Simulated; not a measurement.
# CHGe (doublet): correlated methods under varied settings

What do other methods and options give for CHGe (doublet) at this geometry, and how long do they take?

Method: the settings change from run to run; program: unnamed code, Gaussian basis.

21 further runs of the same task are left out: 9 that didn't finish, 12 set aside as unsound or not needed.

## 1. The geometry

The geometry is a PBE0/def2-TZVP stationary point (not a proven minimum) of the parent state, kept for this charge and spin. No spin-orbit coupling is included. The filled d shell of Ge may be among the frozen orbitals whatever the setting's name suggests; the logs give the count.

3 atoms, charge 0, spin multiplicity 2.

Atoms are counted from 1 here; the program's logs count them from 0.

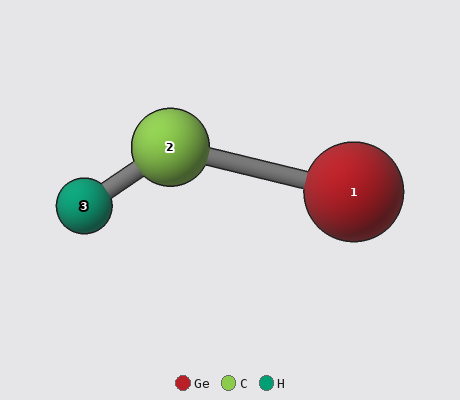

The geometry (germanium red, carbon green, hydrogen teal); atoms are numbered from 1 in the order of the file.

## 2. CCSD(T) on ROHF/6-31G

The input, in.yaml:

```yaml
crystal:
  periodic: [false, false, false]
  atoms:
    - {symbol: Ge, position_ang: [0.000000, 0.014036, 0.310508]}
    - {symbol: C, position_ang: [0.000000, -0.136900, -1.670999]}
    - {symbol: H, position_ang: [0.000000, 0.619772, -2.465821]}
basis:
  gaussian: {orbitals: 6-31G}
magnetization: {spin_polarized: false, initial_magnetization: 1}
correlation: {method: ccsd_t, electrons: outside_noble_gas, diis_vectors: 1}
scf: {omitted_lower_state_checks: [cluster_reference]}
output: {forces: true}
```

Started as:

```bash
> dft run in.yaml --threads 1 --pin off --events-out ev --progress --plain --max-ram 2393MiB
```

The program printed:

```text
Functional definition: HF
  name "HF"
  cite "Fock, Z. Phys. 61, 126 (1930) doi:10.1007/BF01340294"
  parent pbe
  exchange = exact_x
  correlation = 0
these checks for a lower state are left out or cut short: cluster_reference
409 factors; integrals over basis functions are off by at most 5.4e-4 eV
mean field evaluation 1: about -57504.0165 eV, gradient 2.0e1 eV
mean field evaluation 2: about -57504.0421 eV, gradient 2.0e1 eV
mean field evaluation 4: about -57505.8700 eV, gradient 2.3e0 eV
mean field evaluation 8: about -57506.2144 eV, gradient 9.1e-1 eV
mean field evaluation 16: about -57506.2322 eV, gradient 1.9e-5 eV
mean field evaluation 32: about -57506.2322 eV, gradient 2.8e-6 eV
mean field evaluation 64: about -57506.0748 eV, gradient 4.1e-3 eV
mean field evaluation 96: about -57506.2321 eV, gradient 6.3e-2 eV
mean field evaluation 128: about -57506.0214 eV, gradient 1.9e-1 eV
mean field evaluation 160: about -57506.0885 eV, gradient 1.9e0 eV
mean field evaluation 192: about -57506.2322 eV, gradient 8.2e-4 eV
mean field -57506.23220986 eV, -2113.3150545881 hartree, gradient 2.4e-6 eV, S^2 0.750000; 10 other end points of the search recorded, 0 dependent functions left out
15 core orbitals not correlated: weight in the atoms' cores, before any rotation towards them, 0.998 or more for the frozen orbitals, at most 0.001 for the correlated occupied ones
reference -57506.23220986 eV, -2113.3150545881 hartree; 5, 4 occupied and 20, 21 virtual orbitals, 409 factors
second order -3.59015873 eV of doubles, -0.03389825 eV of singles
cycle   1  -3.88235357 eV  change   -2.6e-1 eV  update   1.1e-1
cycle   2  -4.20727182 eV  change   -3.2e-1 eV  update   5.4e-2
cycle   3  -4.29024197 eV  change   -8.3e-2 eV  update   3.5e-2
cycle   4  -4.37044745 eV  change   -8.0e-2 eV  update   2.0e-2
cycle   5  -4.37504674 eV  change   -4.6e-3 eV  update   1.2e-2
cycle   6  -4.39121526 eV  change   -1.6e-2 eV  update   7.2e-3
cycle   7  -4.38894092 eV  change    2.3e-3 eV  update   5.1e-3
cycle   8  -4.39422904 eV  change   -5.3e-3 eV  update   3.5e-3
cycle   9  -4.39379767 eV  change    4.3e-4 eV  update   2.6e-3
cycle  10  -4.39668483 eV  change   -2.9e-3 eV  update   1.7e-3
cycle  11  -4.39670266 eV  change   -1.8e-5 eV  update   1.2e-3
cycle  12  -4.39783927 eV  change   -1.1e-3 eV  update   6.4e-4
cycle  13  -4.39765121 eV  change    1.9e-4 eV  update   4.2e-4
cycle  14  -4.39794005 eV  change   -2.9e-4 eV  update   2.4e-4
cycle  15  -4.39783549 eV  change    1.0e-4 eV  update   1.7e-4
cycle  16  -4.39792612 eV  change   -9.1e-5 eV  update   1.1e-4
cycle  17  -4.39788058 eV  change    4.6e-5 eV  update   7.4e-5
cycle  18  -4.39792193 eV  change   -4.1e-5 eV  update   4.6e-5
cycle  19  -4.39790803 eV  change    1.4e-5 eV  update   3.3e-5
cycle  20  -4.39793149 eV  change   -2.3e-5 eV  update   2.2e-5
cycle  21  -4.39793012 eV  change    1.4e-6 eV  update   1.6e-5
cycle  22  -4.39794465 eV  change   -1.5e-5 eV  update   1.0e-5
cycle  23  -4.39794617 eV  change   -1.5e-6 eV  update   7.4e-6
cycle  24  -4.39795376 eV  change   -7.6e-6 eV  update   4.5e-6
cycle  25  -4.39795424 eV  change   -4.7e-7 eV  update   3.3e-6
cycle  26  -4.39795798 eV  change   -3.7e-6 eV  update   2.1e-6
cycle  27  -4.39795844 eV  change   -4.6e-7 eV  update   1.6e-6
cycle  28  -4.39796017 eV  change   -1.7e-6 eV  update   1.0e-6
cycle  29  -4.39796008 eV  change    8.3e-8 eV  update   7.2e-7
cycle  30  -4.39796071 eV  change   -6.3e-7 eV  update   4.5e-7
cycle  31  -4.39796078 eV  change   -6.6e-8 eV  update   3.4e-7
cycle  32  -4.39796120 eV  change   -4.2e-7 eV  update   2.5e-7
cycle  33  -4.39796108 eV  change    1.2e-7 eV  update   2.1e-7
cycle  34  -4.39796137 eV  change   -2.9e-7 eV  update   1.6e-7
cycle  35  -4.39796124 eV  change    1.3e-7 eV  update   1.3e-7
cycle  36  -4.39796137 eV  change   -1.3e-7 eV  update   1.2e-7
cycle  37  -4.39796135 eV  change    1.8e-8 eV  update   1.0e-7
cycle  38  -4.39796143 eV  change   -8.5e-8 eV  update   8.9e-8
cycle  39  -4.39796137 eV  change    6.6e-8 eV  update   7.2e-8
cycle  40  -4.39796145 eV  change   -8.0e-8 eV  update   7.5e-8
cycle  41  -4.39796141 eV  change    3.5e-8 eV  update   6.1e-8
perturbative correction -0.18256735 eV, -0.0067092264 hartree
the calculation of the forces begins
Total energy: -57510.81273862 eV, -2113.4833859154 hartree
Atom 0 at     0.000000     0.014036     0.310508 Å, force     0.000000    -0.429587    -2.433252 eV/Å
Atom 1 at     0.000000    -0.136900    -1.670999 Å, force    -0.000000     0.600514     2.893304 eV/Å
Atom 2 at     0.000000     0.619772    -2.465821 Å, force     0.000000    -0.170927    -0.460052 eV/Å
Dipole moment:    -0.000000     0.137087     0.058337 e Å
Checks for a lower state left out: cluster_reference
```

Run time: 2.9 s. Hardware: 1 thread of Arm Neoverse V2, shared host.

From the report: correlation -4.5805 eV; T1 0.063; largest double amplitude 0.24.

## 3. MRCISD+Q(relaxed)(1,5)/STO-3G

The input, in.yaml:

```yaml
crystal:
  periodic: [false, false, false]
  atoms:
    - {symbol: Ge, position_ang: [0.000000, 0.014036, 0.310508]}
    - {symbol: C, position_ang: [0.000000, -0.136900, -1.670999]}
    - {symbol: H, position_ang: [0.000000, 0.619772, -2.465821]}
basis:
  gaussian: {orbitals: STO-3G}
magnetization: {spin_polarized: false, initial_magnetization: 1}
correlation: {method: fic_mrcisd_q_relaxed, electrons: all, active_space: {window: {electrons: 1, orbitals: 5}}}
scf: {lower_state_search: full}
```

Same command.

The program printed:

```text
Functional definition: HF
  name "HF"
  cite "Fock, Z. Phys. 61, 126 (1930) doi:10.1007/BF01340294"
  parent pbe
  exchange = exact_x
  correlation = 0
249 factors; integrals over basis functions are off by at most 2.8e-5 eV
mean field evaluation 1: about -56857.2417 eV, gradient 1.1e1 eV
mean field evaluation 2: about -56857.2580 eV, gradient 1.1e1 eV
mean field evaluation 4: about -56857.8471 eV, gradient 1.3e0 eV
mean field evaluation 8: about -56857.8458 eV, gradient 6.5e-2 eV
mean field evaluation 16: about -56858.0669 eV, gradient 1.9e-6 eV
mean field evaluation 32: about -56857.6808 eV, gradient 6.8e0 eV
mean field evaluation 64: about -56857.5362 eV, gradient 4.6e0 eV
mean field evaluation 96: about -56858.0854 eV, gradient 5.3e-1 eV
mean field evaluation 128: about -56858.0968 eV, gradient 1.6e-2 eV
mean field evaluation 160: about -56857.7415 eV, gradient 3.5e0 eV
mean field evaluation 192: about -56857.9014 eV, gradient 9.6e-1 eV
mean field evaluation 224: about -56858.0668 eV, gradient 7.1e-2 eV
mean field evaluation 256: about -56857.9034 eV, gradient 1.8e-2 eV
mean field -56858.09679481 eV, -2089.4965174071 hartree, gradient 1.2e-6 eV, S^2 0.750000; 18 other end points of the search recorded, 0 dependent functions left out
reference -56858.09679481 eV, -2089.4965174071 hartree; 20, 19 occupied and 4, 5 virtual orbitals, 249 factors
state -56858.09679481 eV, -2089.4965174071 hartree
contracted CI cycle   1: correlation 0.00000000 eV, 0.0000000000 hartree, residual 1.11e1 eV
contracted CI cycle   2: correlation -3.05411904 eV, -0.1122368047 hartree, residual 4.05e0 eV
contracted CI cycle   3: correlation -3.55802374 eV, -0.1307549609 hartree, residual 2.19e0 eV
contracted CI cycle   4: correlation -3.74501727 eV, -0.1376268462 hartree, residual 1.11e0 eV
contracted CI cycle   5: correlation -3.78452715 eV, -0.1390788074 hartree, residual 5.33e-1 eV
contracted CI cycle   6: correlation -3.79446327 eV, -0.1394439534 hartree, residual 2.22e-1 eV
contracted CI cycle   7: correlation -3.79592966 eV, -0.1394978420 hartree, residual 9.25e-2 eV
contracted CI cycle   8: correlation -3.79620360 eV, -0.1395079093 hartree, residual 4.17e-2 eV
contracted CI cycle   9: correlation -3.79625452 eV, -0.1395097805 hartree, residual 2.09e-2 eV
contracted CI cycle  10: correlation -3.79626609 eV, -0.1395102055 hartree, residual 1.20e-2 eV
contracted CI cycle  11: correlation -3.79627115 eV, -0.1395103914 hartree, residual 7.93e-3 eV
contracted CI cycle  12: correlation -3.79627285 eV, -0.1395104540 hartree, residual 4.98e-3 eV
contracted CI cycle  13: correlation -3.79627343 eV, -0.1395104754 hartree, residual 2.50e-3 eV
state -56858.09679481 eV, -2089.4965174071 hartree; corrected -56862.69038111 eV, -2089.6653285901 hartree
state -56858.06689180 eV, -2089.4954184916 hartree
contracted CI cycle   1: correlation 0.00000000 eV, 0.0000000000 hartree, residual 9.74e0 eV
contracted CI cycle   2: correlation -2.30071377 eV, -0.0845496715 hartree, residual 3.36e0 eV
contracted CI cycle   3: correlation -2.93157237 eV, -0.1077332975 hartree, residual 1.98e0 eV
contracted CI cycle   4: correlation -3.12806245 eV, -0.1149541747 hartree, residual 1.42e0 eV
contracted CI cycle   5: correlation -3.21667760 eV, -0.1182107216 hartree, residual 7.74e-1 eV
contracted CI cycle   6: correlation -3.23926184 eV, -0.1190406770 hartree, residual 3.64e-1 eV
contracted CI cycle   7: correlation -3.24284383 eV, -0.1191723126 hartree, residual 2.09e-1 eV
contracted CI cycle   8: correlation -3.24361521 eV, -0.1192006604 hartree, residual 8.54e-2 eV
contracted CI cycle   9: correlation -3.24376152 eV, -0.1192060371 hartree, residual 3.87e-2 eV
contracted CI cycle  10: correlation -3.24381094 eV, -0.1192078533 hartree, residual 2.78e-2 eV
contracted CI cycle  11: correlation -3.24382876 eV, -0.1192085083 hartree, residual 1.87e-2 eV
contracted CI cycle  12: correlation -3.24383638 eV, -0.1192087882 hartree, residual 1.09e-2 eV
contracted CI cycle  13: correlation -3.24383887 eV, -0.1192088798 hartree, residual 6.47e-3 eV
contracted CI cycle  14: correlation -3.24383943 eV, -0.1192089001 hartree, residual 2.41e-3 eV
contracted CI cycle  15: correlation -3.24383952 eV, -0.1192089037 hartree, residual 1.14e-3 eV
contracted CI cycle  16: correlation -3.24383954 eV, -0.1192089044 hartree, residual 5.09e-4 eV
state -56858.06689180 eV, -2089.4954184916 hartree; corrected -56862.44923569 eV, -2089.6564666592 hartree
state -56858.09679481 eV, -2089.4965174071 hartree; corrected -56862.69038111 eV, -2089.6653285901 hartree
Total energy: -56862.69038111 eV, -2089.6653285901 hartree
```

It took 2.2 s on 1 thread of Arm Neoverse V2, shared host.

From the report: 4 determinants; active occupations 1.00, 0.00, 0.00, 0.00, 0.00.

(Part 1 of 2 ends here.)
